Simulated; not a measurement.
# MoSe₂: which phonons feel the volume

MoSe₂, hexagonal, space group P6₃/mmc (No. 194), a = 3.248 Å and c = 12.742 Å. Phonons computed with LDA by density-functional perturbation theory on 3 × 3 × 1 wavevectors (a plane-wave cutoff of 420 eV and 9 × 9 × 2 k-points).

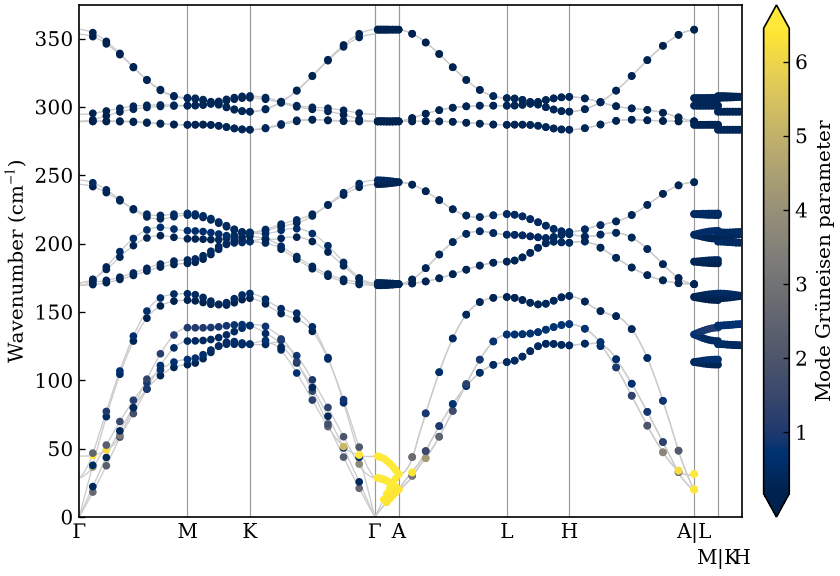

The Grüneisen parameter of a mode, −d ln ω / d ln V, tells how its frequency responds to a change of volume; here it comes from phonons at 98.5 and 101.5 % of the volume. Apart from Γ itself it runs on this path from 0.09 (between M and Γ, about 25 % of the way from M, 154 cm⁻¹) to 9.35 (between Γ and A, about 12 % of the way from Γ, 44.4 cm⁻¹). All the modes shown soften when the crystal expands.

Along one cell axis the force constants reach over a single cell, so the dispersion in that direction is only rough.

Measured cost: 13 s on 1 × NVIDIA GB200 with 18 threads of Arm Neoverse V2, shared host (DFPT phonons, LDA, MoSe2, 6 atoms, k-mesh 9×9×2, cutoff 420 eV, q-mesh 3×3×1).
